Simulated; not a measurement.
Run report: Sr8Ti8PO19, single-point calculation (part 1 of 2)

- system: Sr8Ti8PO19 (defect cell, 36 atoms in the cell)
- method: DFT PBE, scalar-relativistic, plane waves, PAW, spin-polarised

The structure derives from a Materials Project entry.

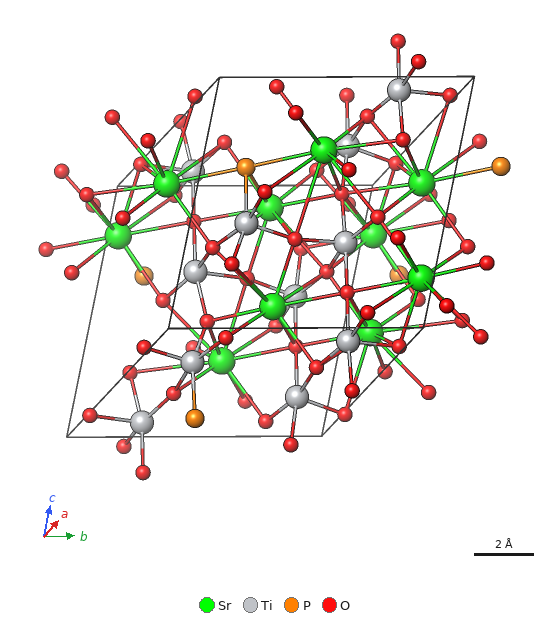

Fig. 1: The structure (ball-and-stick view of the cell of the calculation, seen at an oblique angle; bonded neighbours outside the cell are drawn too). An atom can appear more than once, as a periodic image.

Results in brief

```csv
quantity,value
outcome,converged
electrons treated,295
free energy,−59938.9498 eV
Fermi energy,11.871 eV
gap on the k-point mesh,none (metallic)
net moment of the cell,0.17 μB
integrated absolute moment,1.32 μB
largest force (length of the vector),0.038 eV/Å
hardware,"4 threads of Intel Xeon (Sapphire Rapids), 32 GiB of memory available, shared host"
wall time,77 s (CPU time 5 min)
peak memory,2.7 GiB
```

Remarks

Notes on the run: the state was not tested for a lower one. The k-point mesh is coarse for a cell of this size, so the results may not be converged.

Input
```yaml
crystal:
  lattice:
    - [0.0, 0.0, -7.880074]
    - [7.81546, 0.0, -3.940037]
    - [0.0, -7.950674, -3.940037]
  atoms:
    - { symbol: Sr, position: [0.6184529896, -0.0021166385, 0.7413535247] }
    - { symbol: Sr, position: [0.1416095299, -0.0021884947, 0.7414411635] }
    - { symbol: Sr, position: [0.6185967041, 0.5116084773, 0.2503713991] }
    - { symbol: Sr, position: [0.1186827757, 0.5111428481, 0.2503711319] }
    - { symbol: Sr, position: [0.8816772545, -0.0119825279, 0.2481080056] }
    - { symbol: Sr, position: [0.3813958027, -0.0117085214, 0.2479140648] }
    - { symbol: Sr, position: [0.881898737, 0.5049643684, 0.759821788] }
    - { symbol: Sr, position: [0.3525368672, 0.5050226374, 0.7599399964] }
    - { symbol: Ti, position: [0.8864286015, 0.2574890728, 0.4674166093], spin: -0.03 }
    - { symbol: Ti, position: [0.3724378923, 0.2569405565, 0.4966774089], spin: -0.01 }
    - { symbol: Ti, position: [0.8703744555, 0.755698688, 0.0024153473], spin: 0.07 }
    - { symbol: Ti, position: [0.374604348, 0.7544215282, -0.0047426903], spin: 0.11 }
    - { symbol: Ti, position: [0.6129450221, 0.2419331951, 0.0325914581], spin: 0.05 }
    - { symbol: Ti, position: [0.1264503173, 0.2439778605, 0.0028964033], spin: 0.03 }
    - { symbol: Ti, position: [0.629039183, 0.7420464203, 0.4992202455], spin: -0.03 }
    - { symbol: Ti, position: [0.1246916229, 0.7459796706, 0.504141098], spin: -0.07 }
    - { symbol: P, position: [0.7473775924, 0.2544220662, 0.7501211356] }
    - { symbol: O, position: [0.2498369107, 0.2495355791, 0.7499845421] }
    - { symbol: O, position: [0.7498159796, 0.7505251262, 0.2492048509] }
    - { symbol: O, position: [0.2498327103, 0.7492767591, 0.2501370786] }
    - { symbol: O, position: [0.0364321883, 0.1858858732, 0.2405749327] }
    - { symbol: O, position: [0.4626327005, 0.3146251385, 0.2592099553] }
    - { symbol: O, position: [-0.0154594621, 0.7749036153, 0.7553759129] }
    - { symbol: O, position: [0.515431911, 0.7245157613, 0.7439118964] }
    - { symbol: O, position: [0.6461049846, 0.2195073854, 0.4745788348] }
    - { symbol: O, position: [0.159081393, 0.2193623695, 0.4749066626] }
    - { symbol: O, position: [0.6356039391, 0.7255791987, 0.0001901673], spin: -0.01 }
    - { symbol: O, position: [0.1381670599, 0.7254086831, 0.000342759], spin: -0.01 }
    - { symbol: O, position: [0.8544569021, 0.2775562063, 0.0250366493] }
    - { symbol: O, position: [0.3424737504, 0.2773703945, 0.0247842085] }
    - { symbol: O, position: [0.862521603, 0.7756674887, 0.5001161745] }
    - { symbol: O, position: [0.3606833292, 0.7758975623, 0.5000482097] }
    - { symbol: O, position: [0.7254653799, 0.0053545408, 0.043525973] }
    - { symbol: O, position: [0.270444052, -0.0107323334, -0.0304555084] }
    - { symbol: O, position: [0.7764367663, 0.4950221784, 0.4509571231] }
    - { symbol: O, position: [0.2292371184, 0.5099357557, 0.5310438951] }
magnetization:
  spin_polarized: true
basis:
  ecutwfc: 420
  fft_grid_basis: typed
kpoints:
  mp_grid: { grid: [2, 2, 2] }
hamiltonian:
  xc: pbe
  pseudopotentials: { kind: paw }
scf:
  occupations: { method: gaussian, width: 0.05 }
  n_extra_bands: 14
output:
  forces: true
  stress: false
  eigenvalues: true
  bader: false
  write_density: false
  volumetric_format: npy
  populations: true
  band_densities:
    - { e_range: [-0.25, 0.25] }
    - { e_range: [-1.2, 0.0] }
    - { e_range: [0.0, 1.2] }
    - { e_range: [-1.72, -1.48] }
    - { e_range: [-2.07, -1.88] }
    - { e_range: [-2.56, -2.34] }
  dos:
    e_range: [-30, 8]
    de: 0.02
    method: { smearing: { sigma: 0.03, scheme: gaussian } }
    projected: { site_lists: { O: [O], P: [P], Sr: [Sr], Ti: [Ti] } }
checkpoint:
  read: start.run
  write: ck
  compress: false
  write_wavefunctions: false
  write_every: 100000
```

Run as:
```bash
dft run input.yaml --threads 4 --pin off --max-ram 10240MiB --backend cpu --events-out ev --progress --plain --runs-dir out
```

What the program printed
```
Warning: the band count 162 (scf.n_extra_bands) hosts the net moment |M| = 0.1000 μB (N_el = 295) but caps the reachable moment at 2·n_bands − N_el = 29.0000 μB, below the 184 bands that the automatic rule leaves for it — a moment growing past the seed, or the majority channel's smearing tail, pins there with fewer empty majority states than that count leaves; raise or omit scf.n_extra_bands unless the cap is intended
Warning: checkpoint.read: spin seed differs: saved e48568a7ff0b…, current 7b58f7b505e0…; the loaded state replaces the seed-built initial guess (but the starting_ns of a DFT+U solve that opens without the state's occupation matrices), so the run may converge into the producing seed's basin, or, where the symmetry group that follows from this deck's starting moments and starting_ns does not hold the saved magnetisation, lose that magnetisation at its first build. Where atoms have moved since the state was saved, this difference can also decide whether moments are moved with them. A self-consistent run of this deck without the state starts from its starting moments and, under a DFT+U term, its starting_ns
scf.n_extra_bands = 14 over 148 filled bands (N_el = 295.0): the run solves 162 bands
Engine: dft, x86_64-unknown-linux-gnu
Pseudopotentials: kind: paw
Pseudopotential: Sr, paw, valence charge 10, recommended cutoff 420 eV (normal), Sr.paw
Pseudopotential: Ti, paw, valence charge 12, recommended cutoff 420 eV (normal), Ti.paw
Pseudopotential: P, paw, valence charge 5, recommended cutoff 420 eV (normal), P.paw
Pseudopotential: O, paw, valence charge 6, recommended cutoff 420 eV (normal), O.paw
Functional definition: PBE
  parameter kappa = 0.804
  parameter beta = 0.06672455060314922
  exchange = pbe_x(kappa = kappa, mu = beta*pi^2/3)
  correlation = pbe_c(beta = beta)
Crystal: 36 atoms, lattice volume = 489.653 Å³
Basis set: ecut = 420 eV, 9581 PW (Γ), exchange–correlation on 108×120×120 points (8 copies of the dense FFT grid, shifted against one another)
Bands: 162, of which v1, the nominal top of the filled ones, is band 148 counted from 1 (147 counted from 0)
Symmetry: 1 space group operations
Space group: P1 (ITA 1), of the structure as read, at distance tolerance 7.9e-5 Å
Magnetic group: BNS 1.1 (UNI 1), of the structure as read, at distance tolerance 7.9e-5 Å
k-points: 8
Non-local potential: Sr, projectors of the file, l = 0: 3, l = 1: 2, l = 2: 2
Non-local potential: Ti, projectors of the file, l = 0: 3, l = 1: 2, l = 2: 3, l = 3: 1
Non-local potential: P, projectors of the file, l = 0: 2, l = 1: 2, l = 2: 2
Non-local potential: O, projectors of the file, l = 0: 2, l = 1: 2, l = 2: 1
PAW form: soft (Blöchl's): semilocal exchange-correlation on the pseudo side does not see the compensation charge
PAW one-centre angular grid: Sr, 110 points (default); XC on 64 Gauss nodes
PAW one-centre angular grid: Ti, 590 points (default); XC on 64 Gauss nodes
PAW one-centre angular grid: P, 110 points (default); XC on 64 Gauss nodes
PAW one-centre angular grid: O, 110 points (default); XC on 64 Gauss nodes
Initial density: read from a saved state, or passed on in memory by an earlier SCF of this step, an earlier step, the calling program or the single point that the run made first
Stability of the state it starts from, as read at its close in the collinear treatment: could not be told (lowest Ritz value 0.27 of the free energy's curvature over one without interaction, by its minimisation under no symmetry); its run was given moments
Starting moments: Σ|m| = 0.42 μB on 10 of 36 sites; this step starts from the density that it was given
Initial wavefunctions: pseudopotential atomic-orbital guess
Functional: x = pbe(κ = 0.804, μ = 0.2195149727645171), c = pbe(β = 0.06672455060314922)
iter 1 solved again at ethr=1.18e-7 eV; its pass at ethr=3.10e-3 eV (dr2=3.48e-4 eV) is discarded
SCF iter   1: F=—  HF=-59938.949348 eV  |F-HF|=—  |Δ(HF+E_count)|=         —  Δρ=8.10e-7 (↑8.10e-7 ↓5.54e-7)  dr2=1.27e-8  dr2_m=5.53e-10  M=0.167 μB ∫|m|=1.306 μB  β_m=0.30  ethr=1.18e-7  ⟨swp⟩=5.1  Hψ=21803  notcnv=0
eigensolver tolerance schedule: the retry pair's looser diagonalisation over-reported the residual by 27270.91 of it (diagonalisation noise at an unbounded share of the residual, at the tolerance the schedule requests for it); recorded, not acted on — ethr = c·dr2/N_el stays at c = 1.0e-1
preconditioner: auto → Kerker (q_TF=auto, 2.507 Å⁻¹)  [metal: Δε(μ)=0.047 eV  Ē_g=10.846 eV  σ=0.050 eV  W_gap=0.49  n_scr=146 (ndim 8)  ℏωp=24.6 eV  f_vac=0.001  D(μ)=8.21/eV (n_scr^D=38)]
spin=Collinear: Kerker preconditioning applied to the charge; magnetization (m = ρ↑ − ρ↓) channel mixes plain (no charge-response kernel on spin).
SCF iter   2: F=—  HF=-59938.949766 eV  |F-HF|=—  |Δ(HF+E_count)|=   4.18e-4  Δρ=4.17e-7 (↑4.17e-7 ↓3.58e-7)  dr2=4.44e-9  dr2_m=7.72e-11  M=0.167 μB ∫|m|=1.307 μB  β_m=0.25  ethr=4.32e-12  ⟨swp⟩=6.4  Hψ=14178  notcnv=0
SCF iter   3: F=-59938.949766 eV  HF=-59938.949766 eV  |F-HF|=7.93e-10  |Δ(HF+E_count)|=  3.20e-10  Δρ=2.00e-7 (↑2.00e-7 ↓1.85e-7)  dr2=9.59e-10  dr2_m=4.15e-11  M=0.167 μB ∫|m|=1.307 μB  ethr=1.50e-12  ⟨swp⟩=1.0  Hψ=5309  notcnv=0
SCF 1 converged in 3 iterations: F = -59938.949766 eV  dr2 = 9.59e-10
  greatest PAW one-centre occupation: 0.999 electrons in one spin orbital (limit 2), on the Ti atom at site 11 (counted from 0), in its partial waves of l = 0
NSCF: frozen V_eff on 8 k-points
SCF converged after 3 iterations
Magnetization: 0.1672 μB (147.5836 up, 147.4164 down)
Absolute magnetization: 1.3175 μB (∫|ρ↑−ρ↓|, with the PAW one-centre terms)
Spin contamination: 0.4370 ħ² per cell (⟨S²⟩ above its minimum at these occupations)
Per-site moments (μB) at R_I (Å): [(-0.003170192853289018, 1.068078301518723), (-0.003136018100000116, 1.0678332727403257), (0.004206508694855535, 1.031839612170607), (0.004148528387802013, 1.0311063067394475), (-0.003625745585077599, 1.0331960694021078), (-0.0035938474641612453, 1.032414408275559), (0.003378526544450206, 1.062991196237829), (0.0033434239896693394, 1.0626165400095886), (-0.028852257751972893, 0.767679897342036), (-0.01243424121953189, 0.8007068238747647), (0.07306472259769665, 0.8095561808496794), (0.10659369365490692, 0.7617981719359628), (0.047208176237421594, 0.7635437897057498), (0.029069968018675056, 0.8016857026656788), (-0.03240033835942284, 0.8044913632958414), (-0.06999656190453545, 0.766074579257692), (-0.000669385806840253, 0.9272288342367802), (-0.0006185854807994831, 0.8296571840925053), (-0.0016456756539551588, 0.8095561808496794), (-0.001217688534715259, 0.8331131479016467), (-0.0007651280849216871, 0.7789563291016265), (8.961550850732312e-5, 0.7793043893012698), (-0.0013354122836901066, 0.8125662788884673), (-0.0012507141503467956, 0.8044913632958414), (-0.0002888904038614398, 0.8052089579019727), (-0.0003029994735664527, 0.8023979464220706), (-0.005204294756545415, 0.8150111686654543), (-0.005222805535698286, 0.813005542990956), (-0.0006108760122606628, 0.8041997270985441), (-0.0006535187817197069, 0.8025355152587891), (0.003237400506529913, 0.8162210132937336), (0.0032438380864959265, 0.8149101400788067), (-0.003060464863913688, 0.7635437897057498), (0.002687752908974974, 0.7617981719359628), (0.002010220456604072, 0.767679897342036), (-0.004454825728404183, 0.766074579257692)]
Free energy (F): -59938.949766 eV
Harris-Foulkes:  -59938.949766 eV  (|F-HF|=7.93e-10)
Internal energy: -59938.939500 eV  (E = F + TS)
E sigma→0 (E₀):  -59938.944633 eV
Entropy (-TS):   -0.010266 eV (-0.285 meV/atom)
Fermi energy:    11.870522 eV
--- Per-component energies (eV) ---
  E_band       = -1853.438309
  E_kinetic    = 7579.147032
  E_local      = -19167.641426  (includes V_loc(G=0)·N_el)
  E_nonlocal   = 2602.181375
  E_hartree    = 6825.005321
  E_xc         = -3658.221525
  E_vxc        = -4159.825117  (∫ρ·V_xc dr)
  E_paw        = -33498.050956  (= ΣΔE_a)
  E_vpaw       = -2357.356733  (= ΣTr[D̂ρ^β])
  E_aug_tail   = 0.047699  (compensation charges beyond the density's cutoff)
  E_ewald      = -20621.407020
  E_smearing   = -0.010266  (= −TS)
  E_closure    = -0.000000  (closes the sum)
  Σ components = -59938.949766   (vs F -59938.949766, Δ=0.00e0)
```
